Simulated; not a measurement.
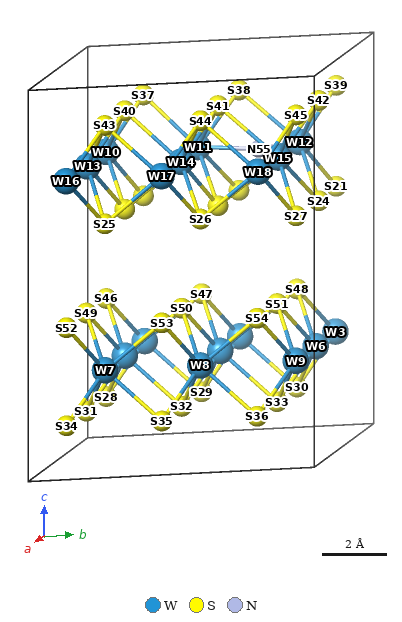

The structure as given in the input (ball-and-stick view of the cell of the calculation, seen slightly off an axis; atoms are numbered from 1 in the order of the input). An atom can appear more than once, as a periodic image.

# Single-point calculation, with input and output: W$_{18}$S$_{36}$N (part 1 of 3)

The run: single-point calculation of W$_{18}$S$_{36}$N (defect cell, 55 atoms in the cell). Method and program: DFT PBE, scalar-relativistic, plane waves, PAW, spin-polarised.

The structure derives from an entry of the Crystallography Open Database. Figures and captions count atoms from 1; the log counts them from 0 in places.

Output
```
Engine: dft, aarch64-unknown-linux-gnu
Pseudopotentials: kind: paw
Pseudopotential: W, paw, valence charge 14, recommended cutoff 420 eV (normal), W.paw
Pseudopotential: S, paw, valence charge 6, recommended cutoff 420 eV (normal), S.paw
Pseudopotential: N, paw, valence charge 5, recommended cutoff 420 eV (normal), N.paw
Functional definition: PBE
  parameter kappa = 0.804
  parameter beta = 0.06672455060314922
  exchange = pbe_x(kappa = kappa, mu = beta*pi^2/3)
  correlation = pbe_c(beta = beta)
Crystal: 55 atoms, lattice volume = 985.229 Å³
Basis set: ecut = 420 eV, 19181 PW (Γ), exchange–correlation on 128×128×180 points (8 copies of the dense FFT grid, shifted against one another)
Bands: 292, of which v1, the nominal top of the filled ones, is band 237 counted from 1 (236 counted from 0)
Symmetry: 1 space group operations
Space group: P1 (ITA 1), of the structure as read, at distance tolerance 1.0e-4 Å
Magnetic group: BNS 1.1 (UNI 1), of the structure as read, at distance tolerance 1.0e-4 Å
k-points: 5 of 9 (time reversal used)
Non-local potential: W, projectors of the file, l = 0: 3, l = 1: 2, l = 2: 2, l = 3: 1
Non-local potential: S, projectors of the file, l = 0: 2, l = 1: 2, l = 2: 2
Non-local potential: N, projectors of the file, l = 0: 2, l = 1: 2, l = 2: 1
PAW form: soft (Blöchl's): semilocal exchange-correlation on the pseudo side does not see the compensation charge
PAW one-centre angular grid: W, 590 points (default); XC on 64 Gauss nodes
PAW one-centre angular grid: S, 110 points (default); XC on 64 Gauss nodes
PAW one-centre angular grid: N, 110 points (default); XC on 64 Gauss nodes
Starting moments: Σ|m| = 0.79 μB on 7 of 55 sites
Initial wavefunctions: pseudopotential atomic-orbital guess
Functional: x = pbe(κ = 0.804, μ = 0.2195149727645171), c = pbe(β = 0.06672455060314922)
SCF iter   1: F=—  HF=-219825.225176 eV  |F-HF|=—  |Δ(HF+E_count)|=         —  Δρ=2.41e-2 (↑2.41e-2 ↓2.41e-2)  dr2=3.16e1  dr2_m=7.84e-2  M=0.025 μB ∫|m|=0.118 μB  β_m=0.30  ethr=3.10e-3  ⟨swp⟩=6.0  Hψ=12277  notcnv=0
Mixer restart at iter 1: flushing history
preconditioner: auto → Resta (q_TF=auto, 2.414 Å⁻¹)  ε∞=7.1  [insulator: Δε(μ)=0.153 eV  Ē_g=8.664 eV  σ=0.050 eV  W_gap=0.76  n_scr=236 (ndim 8)  ℏωp=21.5 eV  f_vac=0.004  D(μ)=21.68/eV (n_scr^D=108)  ε∞_Penn≈7.1]
spin=Collinear: Resta preconditioning applied to the charge; magnetization (m = ρ↑ − ρ↓) channel mixes plain (no charge-response kernel on spin).
SCF iter   2: F=—  HF=-219822.744304 eV  |F-HF|=—  |Δ(HF+E_count)|=    2.48e0  Δρ=1.65e-2 (↑1.62e-2 ↓1.65e-2)  dr2=1.16e1  dr2_m=8.83e-2  M=0.723 μB ∫|m|=0.794 μB  β_m=0.51  ethr=3.10e-3  ⟨swp⟩=2.0  Hψ=3418  notcnv=0  defer=486
SCF iter   3: F=—  HF=-219824.691996 eV  |F-HF|=—  |Δ(HF+E_count)|=    1.95e0  Δρ=6.29e-3 (↑6.29e-3 ↓6.03e-3)  dr2=1.79e0  dr2_m=1.75e-2  M=1.000 μB ∫|m|=1.166 μB  β_m=0.60  ethr=2.44e-3  ⟨swp⟩=2.2  Hψ=4638  notcnv=0  defer=484
SCF iter   4: F=—  HF=-219824.907435 eV  |F-HF|=—  |Δ(HF+E_count)|=   2.15e-1  Δρ=2.29e-3 (↑2.29e-3 ↓2.23e-3)  dr2=2.88e-1  dr2_m=9.25e-4  M=1.000 μB ∫|m|=1.232 μB  β_m=0.64  ethr=3.77e-4  ⟨swp⟩=2.6  Hψ=4886  notcnv=0  defer=504
SCF iter   5: F=—  HF=-219824.923277 eV  |F-HF|=—  |Δ(HF+E_count)|=   1.58e-2  Δρ=1.02e-3 (↑1.02e-3 ↓9.89e-4)  dr2=8.07e-2  dr2_m=8.85e-5  M=1.000 μB ∫|m|=1.245 μB  β_m=0.69  ethr=6.10e-5  ⟨swp⟩=2.0  Hψ=4616  notcnv=0  defer=504
SCF iter   6: F=—  HF=-219824.925841 eV  |F-HF|=—  |Δ(HF+E_count)|=   2.56e-3  Δρ=3.82e-4 (↑3.82e-4 ↓3.78e-4)  dr2=9.94e-3  dr2_m=2.37e-5  M=1.000 μB ∫|m|=1.256 μB  β_m=0.80  ethr=1.71e-5  ⟨swp⟩=2.0  Hψ=4195  notcnv=0  defer=504
SCF iter   7: F=—  HF=-219824.935636 eV  |F-HF|=—  |Δ(HF+E_count)|=   9.80e-3  Δρ=2.00e-4 (↑2.00e-4 ↓1.86e-4)  dr2=2.30e-3  dr2_m=4.62e-6  M=1.000 μB ∫|m|=1.257 μB  β_m=0.88  ethr=2.10e-6  ⟨swp⟩=2.0  Hψ=4565  notcnv=0  defer=504
SCF iter   8: F=—  HF=-219824.937171 eV  |F-HF|=—  |Δ(HF+E_count)|=   1.54e-3  Δρ=8.95e-5 (↑8.95e-5 ↓8.42e-5)  dr2=8.09e-4  dr2_m=4.01e-6  M=1.000 μB ∫|m|=1.259 μB  β_m=0.82  ethr=4.85e-7  ⟨swp⟩=2.0  Hψ=4565  notcnv=0  defer=504
SCF iter   9: F=—  HF=-219824.937283 eV  |F-HF|=—  |Δ(HF+E_count)|=   1.11e-4  Δρ=5.12e-5 (↑5.12e-5 ↓4.17e-5)  dr2=1.68e-4  dr2_m=1.86e-6  M=1.000 μB ∫|m|=1.259 μB  β_m=0.77  ethr=1.71e-7  ⟨swp⟩=2.0  Hψ=4190  notcnv=0  defer=504
SCF iter  10: F=—  HF=-219824.937336 eV  |F-HF|=—  |Δ(HF+E_count)|=   5.33e-5  Δρ=1.66e-5 (↑1.62e-5 ↓1.66e-5)  dr2=1.49e-5  dr2_m=2.26e-8  M=1.000 μB ∫|m|=1.258 μB  β_m=0.81  ethr=3.56e-8  ⟨swp⟩=2.0  Hψ=4565  notcnv=0  defer=504
SCF iter  11: F=—  HF=-219824.937133 eV  |F-HF|=—  |Δ(HF+E_count)|=   2.03e-4  Δρ=7.28e-6 (↑7.08e-6 ↓7.28e-6)  dr2=4.66e-6  dr2_m=3.85e-9  M=1.000 μB ∫|m|=1.258 μB  β_m=0.82  ethr=3.14e-9  ⟨swp⟩=2.0  Hψ=5051  notcnv=0  defer=504
SCF iter  12: F=—  HF=-219824.937135 eV  |F-HF|=—  |Δ(HF+E_count)|=   2.69e-6  Δρ=3.13e-6 (↑3.13e-6 ↓2.96e-6)  dr2=6.85e-7  dr2_m=1.23e-9  M=1.000 μB ∫|m|=1.258 μB  β_m=0.83  ethr=9.85e-10  ⟨swp⟩=2.0  Hψ=4565  notcnv=0  defer=504
SCF iter  13: F=—  HF=-219824.937136 eV  |F-HF|=—  |Δ(HF+E_count)|=   5.28e-7  Δρ=1.62e-6 (↑1.62e-6 ↓1.49e-6)  dr2=2.19e-7  dr2_m=1.97e-10  M=1.000 μB ∫|m|=1.258 μB  β_m=0.81  ethr=1.45e-10  ⟨swp⟩=2.0  Hψ=4565  notcnv=0  defer=504
SCF iter  14: F=-219824.937136 eV  HF=-219824.937136 eV  |F-HF|=3.21e-8  |Δ(HF+E_count)|=   6.53e-8  Δρ=7.63e-7 (↑7.38e-7 ↓7.63e-7)  dr2=6.20e-8  dr2_m=5.22e-11  M=1.000 μB ∫|m|=1.258 μB  ethr=2.11e-11  ⟨swp⟩=9.2  Hψ=14423  notcnv=0
SCF 1 converged in 14 iterations: F = -219824.937136 eV  dr2 = 6.20e-8
  greatest PAW one-centre occupation: 1.000 electrons in one spin orbital (limit 2), on the W atom at site 11 (counted from 0), in its partial waves of l = 0
```

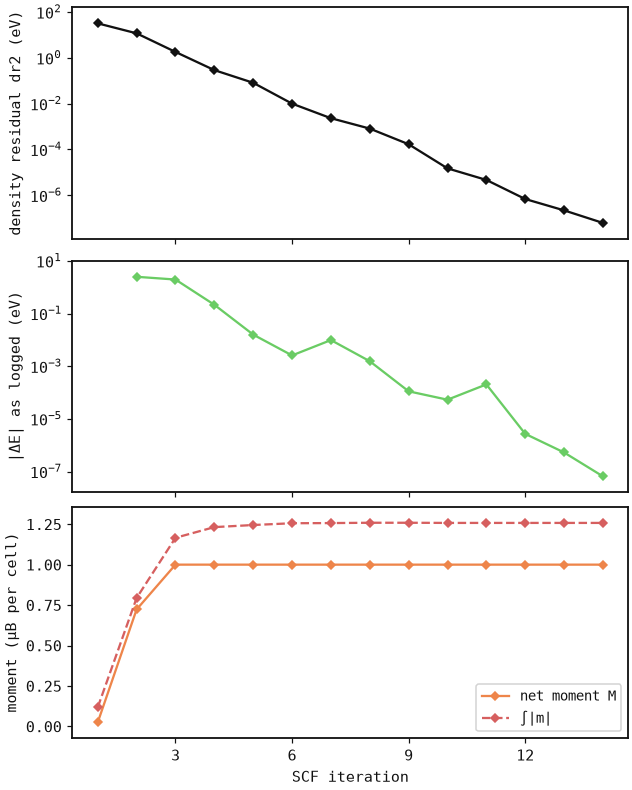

Convergence of the self-consistent field: density residual dr2, size of the energy change and magnetic moment against the SCF iteration. The residual falls at every step. The net moment goes from 0.0 to 1.0 μB per cell.

```
SCF converged after 14 iterations
Magnetization: 1.0000 μB (237.0000 up, 236.0000 down)
Absolute magnetization: 1.2579 μB (∫|ρ↑−ρ↓|, with the PAW one-centre terms)
Spin contamination: 0.0055 ħ² per cell (⟨S²⟩ above its minimum at these occupations)
Per-site moments (μB) at R_I (Å): [(0.0001707699302660041, 0.9957383606492053), (-0.00023181096942189613, 0.9958198671772928), (0.0001695304286409018, 0.9957479255896283), (0.002150357354160068, 0.9956162225523284), (-0.0002314861134003419, 0.9958681914335221), (-0.00023180674600920868, 0.9958227132550281), (0.0021367495911230523, 0.9956599337445693), (0.0021496607227102886, 0.995615384661005), (0.00017096604315503018, 0.9957354673356758), (-0.00013792983736647798, 0.9979716633719393), (-0.01777726832471403, 0.808607275711936), (-0.01783954192998212, 0.8085390065088807), (0.0048389662449860255, 0.9847929313334491), (0.004808642481693953, 0.9839850737003174), (-0.017772408102778935, 0.8085848676749929), (-0.00013856086312213561, 0.9977283682793117), (0.00483814340091305, 0.9847607916161581), (-0.00013855297654683744, 0.9979416515538869), (0.0002699982311353036, 0.9818212724398669), (0.06143413871203585, 0.9847607916161581), (0.00029914712360040377, 0.9822862246315517), (0.0012804883833173394, 0.9925932576380516), (0.06183602966925199, 0.9842670746792814), (0.06149785054268058, 0.9847929313334491), (0.0012949435462817592, 0.9923113862053412), (0.00128184583926413, 0.992599160478004), (0.00027110147328483384, 0.9818409722594189), (5.931088614984275e-5, 0.9957479255896283), (0.00035014294643535566, 0.9960647835962121), (0.0003451726118030686, 0.9960688384573996), (0.0014673656713838734, 0.9956569854539387), (0.0014719307914883948, 0.9957256195722586), (0.0003503228314570898, 0.9960646274104118), (6.0184529481288646e-5, 0.9957354673356758), (0.0014671441641108097, 0.9956569452860803), (5.9355048857860855e-5, 0.9957486041432273), (0.00029242493467759097, 0.981652028044167), (0.06121639482392423, 0.985355811512374), (0.0003440362934833126, 0.9825473674581019), (0.0012568409368599296, 0.9915439781633327), (0.061138656780282845, 0.9839850737003174), (0.061200176016613976, 0.9853046660094658), (0.001266306587641073, 0.9915089261003895), (0.0012570956296844903, 0.9915008952945985), (0.0002882341368473714, 0.9814105875317884), (5.775462463936424e-5, 0.9956162225523284), (0.00034420930270822204, 0.9958517135625863), (0.0003380297848002901, 0.9958198671772928), (0.0014779840097736436, 0.9957557435483632), (0.0014820358383547218, 0.9957931752888937), (0.0003446039655616451, 0.9958508553204987), (5.801212806892111e-5, 0.995688269781747), (0.0014778322705499148, 0.9957565939925719), (5.776118037722677e-5, 0.995615384661005), (0.43495914932416774, 0.8085390065088807)]
Free energy (F): -219824.937136 eV
Harris-Foulkes:  -219824.937136 eV  (|F-HF|=3.21e-8)
Internal energy: -219824.937136 eV  (E = F + TS)
E sigma→0 (E₀):  -219824.937136 eV
Fermi energy:    11.634897 eV
--- Per-component energies (eV) ---
  E_band       = -3502.898976
  E_kinetic    = 12128.067803
  E_local      = -33011.056543  (includes V_loc(G=0)·N_el)
  E_nonlocal   = 1079.299159
  E_hartree    = 13149.669502
  E_xc         = -8379.622000
  E_vxc        = -7548.059722  (∫ρ·V_xc dr)
  E_paw        = -175863.373376  (= ΣΔE_a)
  E_vpaw       = -2450.494134  (= ΣTr[D̂ρ^β])
  E_aug_tail   = -0.000972  (compensation charges beyond the density's cutoff)
  E_ewald      = -28927.920709
  E_smearing   = -0.000000  (= −TS)
  E_closure    = 0.000000  (closes the sum)
  Σ components = -219824.937136   (vs F -219824.937136, Δ=0.00e0)
--- Forces (eV/Å), atoms counted from 1 ---
  atom   1  W      0.00102868    -0.00064394     0.00387391
  atom   2  W     -0.00116193     0.00049468     0.00068150
  atom   3  W     -0.00249116     0.00149029     0.00366987
  atom   4  W      0.00052806     0.00083267    -0.00534944
  atom   5  W     -0.00069232     0.00050286     0.00124787
  atom   6  W     -0.00112424     0.00074219     0.00110375
  atom   7  W      0.00249899    -0.00154561    -0.00495525
  atom   8  W     -0.00035603    -0.00083924    -0.00546768
  atom   9  W      0.00101983    -0.00045737     0.00427079
  atom  10  W      0.00311716    -0.01082528    -0.00586816
  atom  11  W      0.02273847     0.02490954     0.00208963
  atom  12  W     -0.00142879     0.00213532     0.03550739
  atom  13  W     -0.00979090    -0.01619596    -0.03295082
  atom  14  W      0.02416671    -0.01313290    -0.02097817
  atom  15  W     -0.01476257    -0.02794486    -0.00767026
  atom  16  W     -0.00814760     0.00178245    -0.01462197
  atom  17  W      0.00970738     0.01539155    -0.03282482
  atom  18  W      0.01339930     0.00390663    -0.00842095
  atom  19  S      0.00155419    -0.01012502    -0.00087313
  atom  20  S      0.00348161     0.01481917     0.01353841
  atom  21  S     -0.00050424    -0.00053051     0.00468999
  atom  22  S      0.01708466     0.00964017     0.00404406
  atom  23  S     -0.00900951     0.00336130    -0.00971194
  atom  24  S     -0.00943451    -0.00940578     0.01356391
  atom  25  S      0.00043676     0.00127713     0.00195418
  atom  26  S      0.00060527    -0.02106266     0.00425035
  atom  27  S      0.00922023     0.00373305    -0.00146403
  atom  28  S     -0.00057428    -0.00042524     0.00179176
  atom  29  S     -0.00009042     0.00203178     0.00453527
  atom  30  S      0.00177247    -0.00108992     0.00495437
  atom  31  S      0.00039792    -0.00200925    -0.00444284
  atom  32  S     -0.00008690     0.00001687    -0.00219491
  atom  33  S     -0.00180877    -0.00088161     0.00455844
  atom  34  S      0.00018534    -0.00014170     0.00245658
  atom  35  S      0.00191245     0.00068560    -0.00441503
  atom  36  S     -0.00002389     0.00077091     0.00176396
  atom  37  S      0.00718093    -0.00306532     0.02930723
  atom  38  S     -0.01862014     0.00711298    -0.03844130
  atom  39  S      0.00591576    -0.00416642     0.00749229
  atom  40  S     -0.01796510     0.00703468     0.01043435
  atom  41  S     -0.01392670     0.00524937     0.00271061
  atom  42  S     -0.01414582     0.01163332    -0.03625960
  atom  43  S      0.01643789    -0.00975756     0.02132745
  atom  44  S     -0.01678233     0.01199501     0.01178236
  atom  45  S      0.01128492    -0.00192492     0.03605472
  atom  46  S      0.00010999     0.00010699    -0.00041595
  atom  47  S      0.00002665    -0.00299788     0.00268675
  atom  48  S     -0.00309118     0.00165452     0.00484939
  atom  49  S      0.00070954     0.00040563    -0.00294319
  atom  50  S      0.00215013    -0.00114700    -0.00306120
  atom  51  S      0.00270008     0.00144163     0.00267225
  atom  52  S     -0.00118694     0.00068440    -0.00163446
  atom  53  S     -0.00002723    -0.00067000    -0.00292202
  atom  54  S     -0.00008250    -0.00024531    -0.00039153
  atom  55  N     -0.01405713     0.00538925     0.00440614
  max |Σ_I F_I| component: 9.09e-6 eV/Å
--- Band table (eV; the first three rows and the last of 10) ---
  k-point 0 ↑: bands = ["-63.2518", "-63.2470", "-63.2454", "-63.2398", "-63.2328", "-63.2323", "-63.2175", "-63.2063", "-63.2063", "-63.2059", ... 82 levels left out ..., "-1.9899", "-1.9525", "-1.8348", "-1.8212", "-1.8212", "-1.7833", "-1.7830", "-1.7420", "-1.6196", "-1.6195", "-1.5780", "-1.5761", "-1.5671", "-1.5102", "-1.5102", "-1.4668", "-1.4665", "3.9402", "4.0449", "4.0454", "4.3215", "4.7469", "4.7622", "4.7625", "4.8447", "4.8724", "4.9130", "4.9326", "4.9327",
      "4.9506", "5.0178", "5.0685", "5.0689", "5.0883", "5.2703", "5.2718", "5.3204", "5.3204", "5.3400", "5.5926", "5.7485", "5.7519", "5.7985", "5.9180", "5.9186", "5.9361", "5.9366", "5.9533", "6.0269", "6.0276", "6.0302", "6.0758", "6.1853", "6.2221", "6.2684", "6.2701", "6.3018", "6.3058", "6.3065", "6.3065", "6.3780", "6.3787", "6.4786", "6.5432", "6.5437", "6.5996", "6.7590", "6.7592", "6.8292",
      "6.8296", "7.1368", "7.1386", "7.2789", "7.2807", "7.2974", "7.2977", "7.5077", "7.5591", "7.5823", "7.5833", "7.6356", "7.6357", "7.6408", "7.6431", "7.6565", "7.6613", "7.6615", "7.7795", "7.7811", "7.8633", "7.8634", "8.0620", "8.0986", "8.3270", "8.3287", "8.4345", "8.4348", "8.4423", "8.4426", "8.4716", "8.4850", "8.4853", "8.5240", "8.5251", "8.9084", "8.9537", "9.0199", "9.0201", "9.0337",
      "9.0556", "9.0558", "9.0669", "9.0670", "9.0894", "9.0978", "9.0979", "9.1006", "9.1008", "9.1158", "9.1592", "9.1596", "9.2822", "9.2833", "9.3009", "9.3346", "9.3352", "9.3578", "9.4068", "9.4085", "9.5122", "9.5976", "9.6015", "9.6017", "9.6417", "9.6430", "9.7081", "10.1229", "10.1290", "10.1375", "10.1991", "10.6260", "10.7307", "10.8070", "11.1715", "11.2764", "12.5508", "12.5508", "12.6617", "12.7270",
      "12.7278", "12.9372", "12.9390", "13.0449", "13.0682", "13.0692", "13.1174", "13.2403", "13.2403", "13.2437", "13.2960", "13.2961", "13.3273", "13.3851", "13.3867", "13.3909", "13.3912", "13.4670", "13.4684", "13.5108", "13.5164", "13.5381", "13.5389", "13.6091", "13.6093", "13.6786", "13.6803", "13.7176", "13.7384", "13.7388", "13.8200", "13.8213", "13.9245", "13.9252", "14.0344", "14.0870", "14.0881", "14.1741", "14.3690", "14.4700",
      "14.5327", "14.5372", "14.5707", "14.6386", "14.6388", "14.6406", "14.6417", "14.8145", "14.8190", "14.8191", "14.8210"]
```

The run behind this (55 atoms in its input) needed 3.2 min on 8 threads of Arm Neoverse V2, with a peak memory of 9.9 GiB. Launch command: `dft run input.yaml --threads 8 --pin off --max-ram 16384MiB --backend cpu --events-out ev --progress --plain --runs-dir out`. The host was shared, and the program was a development build.
